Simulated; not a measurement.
# V_Ba in BaH₂ by PBEsol and r²SCAN

A Ba vacancy (V_Ba) in BaH₂ (Pnma), in a supercell of 96 atoms, run with PBEsol and with r²SCAN, both on PBEsol geometries, the first with 2 × 2 × 2 k-points, the second with 1 × 1 × 1 k-points. Chemical potentials are those of the pure elements in each functional. For Ba this is the Ba-rich limit, where the defect costs the most; other conditions shift all charge states alike. Each panel has its own valence edge at zero. The table lists the levels that lie inside the gap in both.

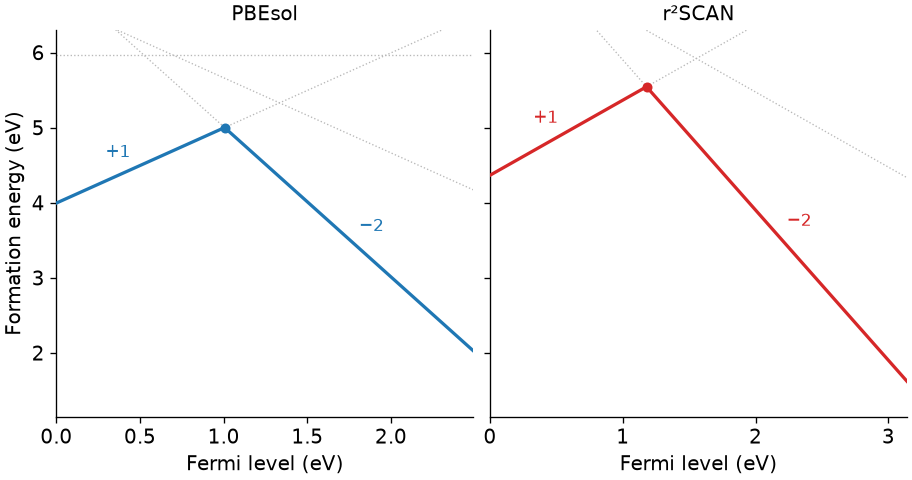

| level above the valence edge (eV) | PBEsol | r²SCAN |
| --- | --- | --- |
| ε(+1/−2) | 1.01 | 1.18 |
| gap | 2.49 | 3.14 |

The gap opens from 2.49 eV in PBEsol to 3.14 eV in r²SCAN. Through the gap the lowest state goes +1 → −2 in both. ε(+1/−2) moves up by 0.17 eV, counted from each one's valence edge. The k-points differ too, so differences of a tenth of an eV needn't come from the functional. Charge states from +1 to −2 were run. Dotted lines continue the other charge states.

Values given without a source come from calculations.

Wall times in the study that this comes from, which may hold more runs than are used here, all on 4 threads of Arm Neoverse V2, shared host:

| run | level | formula | atoms | charge | k-mesh | cutoff | runs | wall time |
| --- | --- | --- | --- | --- | --- | --- | --- | --- |
| relaxation of atoms | PBEsol | Ba31H64 | 95 | -2 to 0 | 1×1×1 | 420 eV | 2 | 2.5 to 2.8 min each |
| relaxation of atoms | PBEsol, spin-polarised | Ba31H64 | 95 | -1 to +1 | 1×1×1 | 420 eV | 4 | 6.3 to 28 min each |
| relaxation of atoms | PBEsol | BaH2 | 24 | 0 | 2×1×2 | 420 eV | 1 | 7.2 s |
| SCF and bands | PBEsol | BaH2 | 12 | 0 | 4×7×4 | 420 eV | 2 | 50 to 58 s each |
| SCF, from a saved state | PBEsol | Ba31H64 | 95 | -2 to 0 | 2×2×2 | 420 eV | 6 | 2 to 3.2 min each |
| SCF and fields at the nuclei, from a saved state | PBEsol, spin-polarised | Ba31H64 | 95 | -1 to +1 | 2×2×2 | 420 eV | 4 | 5.8 to 7.3 min each |
| SCF | PBEsol | BaH2 | 24 | 0 | 4×2×4 | 420 eV | 1 | 16 s |
| place-levels (post-processing) | PBEsol | Ba31H64 | 95 | 0 | – | – | 1 | 0.72 s |
| SCF | r2SCAN | Ba31H64 | 95 | -2 to 0 | 1×1×1 | 500 eV | 2 | 56 s each |
| SCF | r2SCAN, spin-polarised | Ba31H64 | 95 | -1 to +1 | 1×1×1 | 500 eV | 4 | 3.1 to 3.6 min each |
| SCF | r2SCAN | BaH2 | 24 | 0 | 2×1×2 | 500 eV | 1 | 8.3 s |
| SCF and bands | r2SCAN | BaH2 | 12 | 0 | 4×7×4 | 500 eV | 1 | 1.7 min |
| place-levels (post-processing) | r2SCAN | Ba31H64 | 95 | 0 | – | – | 1 | 0.43 s |

Each time is that of one step. Some steps read the files of earlier runs, which need not all be listed here.
